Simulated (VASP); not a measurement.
# How the atoms of Te vibrate

Te in the trigonal space group P3₁21. Drawn is one of the zone-centre modes. The arrows give direction and relative size of each atom's displacement. Modes computed with r²SCAN in VASP (8 × 8 × 6 k-points), at the computed lattice constants.

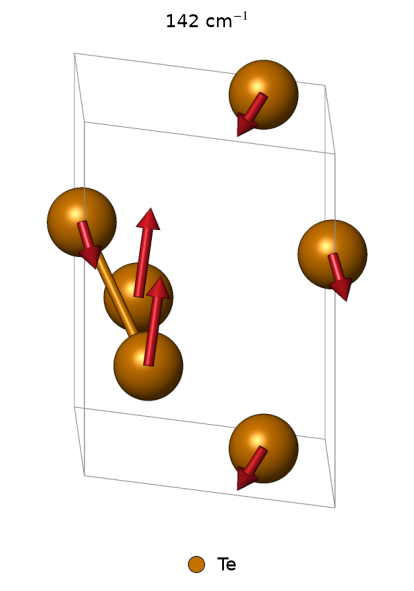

The mode at 142 cm⁻¹ is twofold, so the motion can also point elsewhere.

Its chains are held together partly by dispersion forces, which r²SCAN leaves out, so the cell and its soft modes are uncertain.

Run time: 13 min on 4 MPI ranks of AMD EPYC 7R43 (Zen 3), shared host (VASP, finite displacements, r2SCAN, Te, 3 atoms, k-mesh 8×8×6, cutoff 450 eV).
